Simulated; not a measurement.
# Al₂P+ (singlet): the correlation ladder, cc-pVDZ

How much of the correlation energy of Al₂P+ (singlet) does each wave-function method recover here?

The runs use an electronic-structure code, Gaussian basis; cc-pVDZ, core rule «outside noble gas», up to 15 orbitals frozen.

The runs, in order: UHF; CCSD(T) on RHF; CCSD(T) on UHF; BCCD(T) on RHF; CISD; CCSDT(Q) on RHF; CCSDT(Q) on UHF.

27 further runs of the same task are left out: 6 for a known fault of the program, 7 that didn't finish, 14 set aside as unsound or not needed. Runs told in other sessions of the task aren't counted.

**1. The system**

The geometry is a PBE0/def2-TZVP stationary point (not a proven minimum) of the parent state, kept for this charge and spin.

3 atoms, charge 1, spin multiplicity 1.

Atoms are counted from 1 here; the program's logs count them from 0.

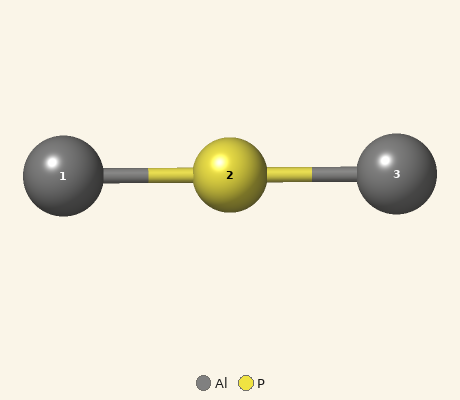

The geometry (aluminium grey, phosphorus yellow); atoms are numbered from 1 in the order of the file.

In the tables R marks a restricted determinant and U an unrestricted one; energies count from the table's Hartree-Fock row.

**2. UHF**

Contents of in.yaml:

```yaml
crystal:
  periodic: [false, false, false]
  atoms:
    - {symbol: Al, position_ang: [0.000000, 0.000000, 2.199700]}
    - {symbol: P, position_ang: [0.000000, 0.000000, 0.000000]}
    - {symbol: Al, position_ang: [0.000000, 0.000000, -2.199700]}
basis:
  gaussian: {orbitals: cc-pVDZ}
total_charge: 1
magnetization: {spin_polarized: true, initial_magnetization: 0}
hamiltonian: {xc: hf}
output: {orbitals: {seedname: orbitals}}
```

The run is started by

```console
$ dft run in.yaml --threads 1 --pin off --events-out ev --progress --plain --max-ram 2393MiB
```

The log of the run:

```text
Functional definition: HF
  name "HF"
  cite "Fock, Z. Phys. 61, 126 (1930) doi:10.1007/BF01340294"
  parent pbe
  exchange = exact_x
  correlation = 0
556 factors; integrals over basis functions are off by at most 7.0e-4 eV
mean field evaluation 1: about -22424.7025 eV, gradient 2.1e1 eV
mean field evaluation 2: about -22424.7956 eV, gradient 2.1e1 eV
mean field evaluation 4: about -22428.6348 eV, gradient 5.3e-1 eV
mean field evaluation 8: about -22428.6514 eV, gradient 4.5e-2 eV
mean field evaluation 16: about -22428.7985 eV, gradient 1.1e0 eV
mean field evaluation 32: about -22429.8217 eV, gradient 3.8e-5 eV
mean field evaluation 64: about -22428.6514 eV, gradient 1.5e-2 eV
mean field evaluation 96: about -22427.3569 eV, gradient 9.7e0 eV
mean field evaluation 128: about -22429.7387 eV, gradient 1.9e0 eV
mean field evaluation 160: about -22429.9420 eV, gradient 7.0e-1 eV
mean field evaluation 192: about -22430.0564 eV, gradient 1.9e-1 eV
mean field evaluation 224: about -22428.9215 eV, gradient 3.5e-2 eV
mean field evaluation 256: about -22424.9400 eV, gradient 1.1e1 eV
mean field evaluation 288: about -22425.9025 eV, gradient 1.3e0 eV
mean field evaluation 320: about -22425.4755 eV, gradient 7.1e0 eV
mean field -22430.06664575 eV, -824.2897455862 hartree, gradient 1.0e-5 eV, S^2 1.115531; 8 other end points of the search recorded, 0 dependent functions left out
reference -22430.06664575 eV, -824.2897455862 hartree; 20, 20 occupied and 34, 34 virtual orbitals, 556 factors
Total energy: -22430.06664575 eV, -824.2897455862 hartree
```

Wall time 4.2 s (1 thread of Arm Neoverse V1, shared host).

From the report: ⟨S²⟩ of the determinant 1.116 (pure singlet: 0.00). The determinant of HF (⟨S²⟩ 1.12) is far from a pure spin state, so its energy mixes those of several spin states; that is harmless only where they are near-degenerate.

The unrestricted solution breaks the spin symmetry, so the restricted determinant is unstable here.

**3. CCSD(T) on RHF**

Edit in.yaml of step 2 so:

```diff
@@ -9,4 +9,3 @@
 total_charge: 1
-magnetization: {spin_polarized: true, initial_magnetization: 0}
-hamiltonian: {xc: hf}
-output: {orbitals: {seedname: orbitals}}
+magnetization: {spin_polarized: false}
+correlation: {method: ccsd_t, electrons: outside_noble_gas}
```

The command is unchanged.

The log of the run, cut to the lines that bear on the results:

```text
Functional definition: HF
  name "HF"
  cite "Fock, Z. Phys. 61, 126 (1930) doi:10.1007/BF01340294"
  parent pbe
[...]
556 factors; integrals over basis functions are off by at most 7.0e-4 eV
[...]
mean field -22428.67322896 eV, -824.2385384636 hartree, gradient 5.8e-6 eV, S^2 0.000000; 11 other end points of the search recorded, 0 dependent functions left out; unrestricted orbitals would lower it
[...]
determinant -22428.67322896 eV, -824.2385384636 hartree, with singles and doubles -22435.39415604 eV, -824.4855279780 hartree
determinant -22428.65149830 eV, -824.2377398764 hartree, with singles and doubles -22435.43074977 eV, -824.4868727727 hartree
determinant -22427.56782841 eV, -824.1979157426 hartree, with singles and doubles -22433.46742459 eV, -824.4147219035 hartree
determinant -22428.67322896 eV, -824.2385384636 hartree, with singles and doubles -22435.43811697 eV, -824.4871435126 hartree
determinant -22428.65149830 eV, -824.2377398764 hartree, with singles and doubles -22435.42925327 eV, -824.4868177775 hartree
[...]
unrestricted determinant -22430.06664575 eV, -824.2897455860 hartree, S^2 1.1155
15 core orbitals not correlated: weight in the atoms' cores, before any rotation towards them, 1.000 or more for the frozen orbitals, at most 0.000 for the correlated occupied ones
reference -22428.65149830 eV, -824.2377398764 hartree; 5, 5 occupied and 34, 34 virtual orbitals, 556 factors
second order -6.24034115 eV of doubles, -0.00000000 eV of singles
cycle   1  -6.27391852 eV  change   -1.0e-1 eV  update   1.5e-1
[...]
cycle  12  -6.77775505 eV  change    6.9e-6 eV  update   4.1e-6
perturbative correction -0.58372147 eV, -0.0214513683 hartree
WARN: these amplitudes may be one of several solutions (largest doubles amplitude 0.28, level shift 0.17 eV)
Total energy: -22436.01297481 eV, -824.5082691484 hartree
```

Run time: 8 s. Hardware: 1 thread of Arm Neoverse V1, shared host.

From the report: correlation -7.3615 eV; T1 0.043; largest double amplitude 0.28. The report flags that the cluster equations may have other roots.

**4. CCSD(T) on UHF**

Edit in.yaml of step 3 so:

```diff
@@ -9,3 +9,3 @@
 total_charge: 1
-magnetization: {spin_polarized: false}
+magnetization: {spin_polarized: true, initial_magnetization: 0}
 correlation: {method: ccsd_t, electrons: outside_noble_gas}
```

Same command.

The log of the run, cut to the lines that bear on the results:

```text
Functional definition: HF
  name "HF"
  cite "Fock, Z. Phys. 61, 126 (1930) doi:10.1007/BF01340294"
  parent pbe
[...]
556 factors; integrals over basis functions are off by at most 7.0e-4 eV
[...]
mean field -22430.06664575 eV, -824.2897455862 hartree, gradient 5.4e-7 eV, S^2 1.115531; 29 other end points of the search recorded, 0 dependent functions left out
determinant -22430.06664575 eV, -824.2897455862 hartree, with singles and doubles -22435.48205588 eV, -824.4887582377 hartree
determinant -22429.82171620 eV, -824.2807445910 hartree, with singles and doubles -22435.32071683 eV, -824.4828291370 hartree
determinant -22428.98039806 eV, -824.2498267197 hartree, with singles and doubles -22434.30227015 eV, -824.4454019116 hartree
determinant -22428.92151093 eV, -824.2476626575 hartree, with singles and doubles -22434.33515623 eV, -824.4466104528 hartree
[...]
determinant -22430.06664575 eV, -824.2897455862 hartree, with singles and doubles -22435.48218466 eV, -824.4887629703 hartree
determinant -22429.82171620 eV, -824.2807445910 hartree, with singles and doubles -22435.36844971 eV, -824.4845832880 hartree
determinant -22428.65149830 eV, -824.2377398764 hartree, with singles and doubles -22435.42925362 eV, -824.4868177902 hartree
15 core orbitals not correlated: weight in the atoms' cores, before any rotation towards them, 1.000 or more for the frozen orbitals, at most 0.000 for the correlated occupied ones
reference -22428.65149830 eV, -824.2377398764 hartree; 5, 5 occupied and 34, 34 virtual orbitals, 556 factors
second order -6.24034135 eV of doubles, -0.00000000 eV of singles
cycle   1  -6.27391839 eV  change   -1.0e-1 eV  update   1.5e-1
[...]
cycle  12  -6.77775499 eV  change    6.3e-6 eV  update   4.3e-6
perturbative correction -0.58372154 eV, -0.0214513711 hartree
WARN: these amplitudes may be one of several solutions (largest doubles amplitude 0.28, level shift 0.17 eV)
Total energy: -22436.01297483 eV, -824.5082691493 hartree
```

Run time: 29 s. Hardware: 1 thread of Arm Neoverse V1, shared host.

From the report: ⟨S²⟩ of the determinant 0.000 (pure singlet: 0.00); correlation -7.3615 eV; T1 0.043; largest double amplitude 0.28. The report flags that the cluster equations may have other roots.

**5. BCCD(T) on RHF**

Edit in.yaml of step 4 so:

```diff
@@ -9,3 +9,3 @@
 total_charge: 1
-magnetization: {spin_polarized: true, initial_magnetization: 0}
-correlation: {method: ccsd_t, electrons: outside_noble_gas}
+magnetization: {spin_polarized: false}
+correlation: {method: bccd_t, electrons: outside_noble_gas}
```

Same command.

The log of the run, cut to the lines that bear on the results:

```text
Functional definition: HF
  name "HF"
  cite "Fock, Z. Phys. 61, 126 (1930) doi:10.1007/BF01340294"
  parent pbe
[...]
556 factors; integrals over basis functions are off by at most 7.0e-4 eV
[...]
mean field -22428.67322896 eV, -824.2385384636 hartree, gradient 5.8e-6 eV, S^2 0.000000; 11 other end points of the search recorded, 0 dependent functions left out; unrestricted orbitals would lower it
[...]
determinant -22428.67322896 eV, -824.2385384636 hartree, with singles and doubles -22435.39415604 eV, -824.4855279780 hartree
determinant -22428.65149830 eV, -824.2377398764 hartree, with singles and doubles -22435.43074977 eV, -824.4868727727 hartree
determinant -22427.56782841 eV, -824.1979157426 hartree, with singles and doubles -22433.46742459 eV, -824.4147219035 hartree
determinant -22428.67322896 eV, -824.2385384636 hartree, with singles and doubles -22435.43811697 eV, -824.4871435126 hartree
determinant -22428.65149830 eV, -824.2377398764 hartree, with singles and doubles -22435.42925327 eV, -824.4868177775 hartree
[...]
unrestricted determinant -22430.06664575 eV, -824.2897455860 hartree, S^2 1.1155
15 core orbitals not correlated: weight in the atoms' cores, before any rotation towards them, 1.000 or more for the frozen orbitals, at most 0.000 for the correlated occupied ones
reference -22428.65149830 eV, -824.2377398764 hartree; 5, 5 occupied and 34, 34 virtual orbitals, 556 factors
second order -6.24034115 eV of doubles, -0.00000000 eV of singles
cycle   1  -6.67894916 eV  change    9.9e-2 eV  update   2.6e-2
[...]
cycle  10  -6.70710851 eV  change    7.3e-6 eV  update   8.3e-6
perturbative correction -0.65282178 eV, -0.0239907580 hartree
WARN: these amplitudes may be one of several solutions (largest doubles amplitude 0.28, level shift 0.17 eV)
Total energy: -22436.01142859 eV, -824.5082123260 hartree
```

Wall time 8 s (1 thread of Arm Neoverse V1, shared host).

From the report: correlation -7.3599 eV; largest double amplitude 0.28. The report flags that the cluster equations may have other roots.

**6. CISD**

Edit in.yaml of step 5 so:

```diff
@@ -9,3 +9,2 @@
 total_charge: 1
-magnetization: {spin_polarized: false}
-correlation: {method: bccd_t, electrons: outside_noble_gas}
+correlation: {active_space: {ras: {orbitals: [5, 0, 34], electrons: 10, max_holes: 2, max_particles: 2}, fixed_orbitals: true}}
```

Launched as before.

The log of the run:

```text
Functional definition: HF
  name "HF"
  cite "Fock, Z. Phys. 61, 126 (1930) doi:10.1007/BF01340294"
  parent pbe
  exchange = exact_x
  correlation = 0
556 factors; integrals over basis functions are off by at most 7.0e-4 eV
mean field evaluation 1: about -22424.7025 eV, gradient 3.0e1 eV
mean field evaluation 2: about -22424.7956 eV, gradient 2.9e1 eV
mean field evaluation 4: about -22428.6348 eV, gradient 7.4e-1 eV
mean field evaluation 8: about -22428.6514 eV, gradient 6.4e-2 eV
mean field evaluation 16: about -22428.6606 eV, gradient 1.3e0 eV
mean field evaluation 32: about -22428.6515 eV, gradient 1.2e-2 eV
mean field evaluation 64: about -22428.6704 eV, gradient 5.1e-1 eV
mean field -22428.67322896 eV, -824.2385384636 hartree, gradient 5.8e-6 eV, S^2 0.000000; 10 other end points of the search recorded, 0 dependent functions left out
reference -22428.67322896 eV, -824.2385384636 hartree; 20, 20 occupied and 34, 34 virtual orbitals, 556 factors
state -22434.52842251 eV, -824.4537128577 hartree
Total energy: -22434.52842251 eV, -824.4537128577 hartree
```

Run time: 2 s. Hardware: 1 thread of Arm Neoverse V1, shared host.

From the report: 10,545 determinants.

**7. CCSDT(Q) on RHF**

Edit in.yaml of step 6 so:

```diff
@@ -9,2 +9,3 @@
 total_charge: 1
-correlation: {active_space: {ras: {orbitals: [5, 0, 34], electrons: 10, max_holes: 2, max_particles: 2}, fixed_orbitals: true}}
+magnetization: {spin_polarized: false}
+correlation: {method: ccsdt_q, electrons: outside_noble_gas}
```

Same command.

The log of the run, cut to the lines that bear on the results:

```text
Functional definition: HF
  name "HF"
  cite "Fock, Z. Phys. 61, 126 (1930) doi:10.1007/BF01340294"
  parent pbe
[...]
1005 factors; integrals over basis functions are off by at most 1.4e-7 eV
[...]
mean field -22428.67327949 eV, -824.2385403206 hartree, gradient 6.1e-6 eV, S^2 0.000000; 11 other end points of the search recorded, 0 dependent functions left out; unrestricted orbitals would lower it
[...]
determinant -22428.67327949 eV, -824.2385403206 hartree, with singles and doubles -22435.39420693 eV, -824.4855298483 hartree
determinant -22428.65154974 eV, -824.2377417670 hartree, with singles and doubles -22435.43079951 eV, -824.4868746006 hartree
determinant -22427.56787554 eV, -824.1979174747 hartree, with singles and doubles -22433.46749893 eV, -824.4147246353 hartree
determinant -22428.67327949 eV, -824.2385403206 hartree, with singles and doubles -22435.43816526 eV, -824.4871452873 hartree
determinant -22428.65154974 eV, -824.2377417670 hartree, with singles and doubles -22435.42930008 eV, -824.4868194976 hartree
[...]
unrestricted determinant -22430.06669385 eV, -824.2897473539 hartree, S^2 1.1155
15 core orbitals not correlated: weight in the atoms' cores, before any rotation towards them, 1.000 or more for the frozen orbitals, at most 0.000 for the correlated occupied ones
reference -22428.65154974 eV, -824.2377417669 hartree; 5, 5 occupied and 34, 34 virtual orbitals, 1005 factors
second order -6.24037070 eV of doubles, -0.00000000 eV of singles
cycle   1  -6.27392248 eV  change   -1.0e-1 eV  update   1.8e-1
[...]
cycle  22  -7.38089615 eV  change   -3.0e-7 eV  update   1.4e-7
perturbative correction -0.09659253 eV, -0.0035497099 hartree
WARN: these amplitudes may be one of several solutions (largest doubles amplitude 0.34, level shift 0.17 eV)
Total energy: -22436.12903841 eV, -824.5125344072 hartree
```

It took 19 s on 1 thread of Arm Neoverse V1, shared host; peak memory 0.25 GiB.

From the report: correlation -7.4775 eV; T1 0.048; largest double amplitude 0.34. The report flags that the cluster equations may have other roots.

**8. CCSDT(Q) on UHF**

Edit in.yaml of step 7 so:

```diff
@@ -9,3 +9,3 @@
 total_charge: 1
-magnetization: {spin_polarized: false}
+magnetization: {spin_polarized: true, initial_magnetization: 0}
 correlation: {method: ccsdt_q, electrons: outside_noble_gas}
```

Launched as before.

The log of the run, cut to the lines that bear on the results:

```text
Functional definition: HF
  name "HF"
  cite "Fock, Z. Phys. 61, 126 (1930) doi:10.1007/BF01340294"
  parent pbe
[...]
1005 factors; integrals over basis functions are off by at most 1.4e-7 eV
[...]
mean field -22430.06669386 eV, -824.2897473539 hartree, gradient 3.1e-7 eV, S^2 1.115532; 31 other end points of the search recorded, 0 dependent functions left out
determinant -22430.06669386 eV, -824.2897473539 hartree, with singles and doubles -22435.48211324 eV, -824.4887603456 hartree
determinant -22429.82177650 eV, -824.2807468070 hartree, with singles and doubles -22435.32076302 eV, -824.4828308345 hartree
determinant -22428.98045282 eV, -824.2498287322 hartree, with singles and doubles -22434.30234287 eV, -824.4454045840 hartree
determinant -22428.92156007 eV, -824.2476644636 hartree, with singles and doubles -22434.33522720 eV, -824.4466130609 hartree
[...]
determinant -22430.06669386 eV, -824.2897473539 hartree, with singles and doubles -22435.48224169 eV, -824.4887650661 hartree
determinant -22429.82177650 eV, -824.2807468070 hartree, with singles and doubles -22435.36849534 eV, -824.4845849649 hartree
determinant -22428.65154974 eV, -824.2377417669 hartree, with singles and doubles -22435.42930072 eV, -824.4868195213 hartree
15 core orbitals not correlated: weight in the atoms' cores, before any rotation towards them, 1.000 or more for the frozen orbitals, at most 0.000 for the correlated occupied ones
reference -22428.65154974 eV, -824.2377417669 hartree; 5, 5 occupied and 34, 34 virtual orbitals, 1005 factors
second order -6.24037087 eV of doubles, -0.00000000 eV of singles
cycle   1  -6.27392245 eV  change   -1.0e-1 eV  update   1.8e-1
[...]
cycle  22  -7.38089575 eV  change   -4.3e-7 eV  update   1.7e-7
perturbative correction -0.09659248 eV, -0.0035497082 hartree
WARN: these amplitudes may be one of several solutions (largest doubles amplitude 0.34, level shift 0.17 eV)
Total energy: -22436.12903797 eV, -824.5125343909 hartree
```

Wall time 75 s (1 thread of Arm Neoverse V1, shared host); peak memory 0.44 GiB.

From the report: ⟨S²⟩ of the determinant 0.000 (pure singlet: 0.00); correlation -7.4775 eV; T1 0.048; largest double amplitude 0.34. The report flags that the cluster equations may have other roots.

**9. The ladder**

No level here is safe as a reference; RCCSDT(Q) serves as a yardstick only. Rows without a time are mean-field rows or come out of runs for another level: lower rungs of the coupled-cluster runs, or the Hartree-Fock search.

Differences are taken before rounding.

| method | energy from the lowest RHF (kJ/mol) | from RCCSDT(Q) (kJ/mol) | time |
| --- | --- | --- | --- |
| RHF | 0.0 | +719.4 |  |
| UHF | -134.4 | +584.9 | 4.2 s |
| RMP2 | -600.0 | +119.4 |  |
| CISD | -564.9 | +154.4 | 2 s |
| RCCSD | -651.9 | +67.5 |  |
| RCCSD(T) | -708.2 | +11.2 | 8 s |
| BCCD(T) | -708.0 | +11.3 | 8 s |
| RCCSDT | -710.1 | +9.3 |  |
| RCCSDT(Q) | -719.4 | 0 | 19 s |

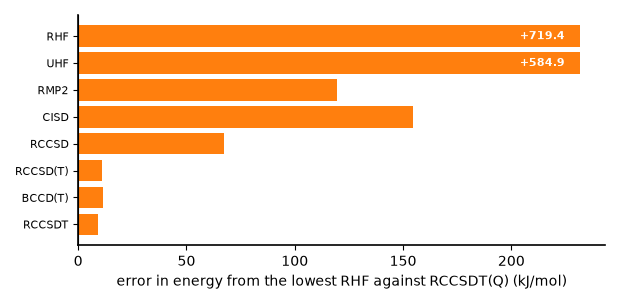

Deviations from RCCSDT(Q), method by method. Bars with a number in them are cut short.

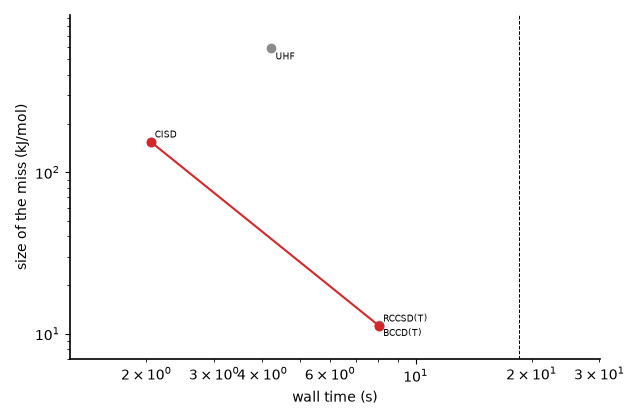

Accuracy for the time spent; red marks the levels that beat every quicker one drawn (of those quicker than the yardstick), and the dashed line is the time of RCCSDT(Q). Times are from a shared host.

Not comparable, so not listed: CCSD(T) on UHF; CCSDT(Q) on UHF (they don't share determinant, frozen orbitals or solution with the rows shown, or repeat one).

The RHF row is the lowest such solution found; the determinant under the restricted MP2 and coupled-cluster rows lies 0.02 eV higher.

The program flags RCCSD(T), BCCD(T), RCCSDT(Q) as in doubt (see the logs), so the zero of the table is itself unsure.

**10. What came out**

| quantity | value |
| --- | --- |
| RCCSDT(Q) from the RHF energy | -7.4558 eV |
| RMP2 from RCCSDT(Q) | +119.4 kJ/mol |
| RCCSD from RCCSDT(Q) | +67.5 kJ/mol |
| RCCSD(T) from RCCSDT(Q) | +11.2 kJ/mol |
| T1 diagnostic | 0.043 |

**Reading.** RCCSD(T) lands +11.2 kJ/mol from the yardstick (1.6 % of the correlation energy). Coupled cluster took another determinant than the lowest Hartree-Fock one. Warnings: restricted reference is unstable; spin contamination; coupled cluster took another determinant than the lowest; large T1 diagnostic.
